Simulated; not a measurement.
# As: crystal structure

As, orthorhombic, space group Fmmm (No. 69), a = 5.393 Å, b = 5.496 Å and c = 10.996 Å. This is the relaxed structure, by PBEsol.

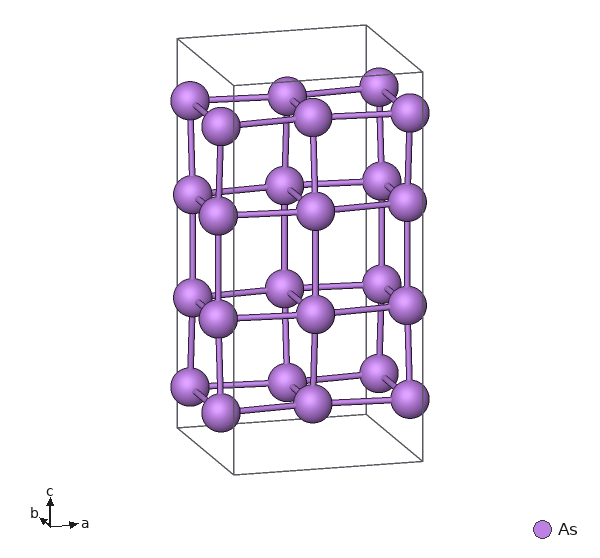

An atom on a face belongs half to this cell, one on an edge a quarter and one at a corner an eighth, since the neighbouring cells share it. That gives:

| element | place | drawn | share of each | atoms |
| --- | --- | --- | --- | --- |
| As | on a face | 16 | 1/2 | 8 |
| As | inside | 8 | 1 | 8 |

So the cell holds 16 As.

Its volume is 325.93 Å³ and the atoms in it weigh 1198.75 u, so the density is 1198.75 × 1.6605 / 325.93 = 6.11 g/cm³.

As normally takes another structure (R3̄m).

Run time: 21 s on 4 threads of Arm Neoverse V1, shared host (cell relaxation, PBEsol, As, 4 atoms, k-mesh 10×10×10, cutoff 420 eV).
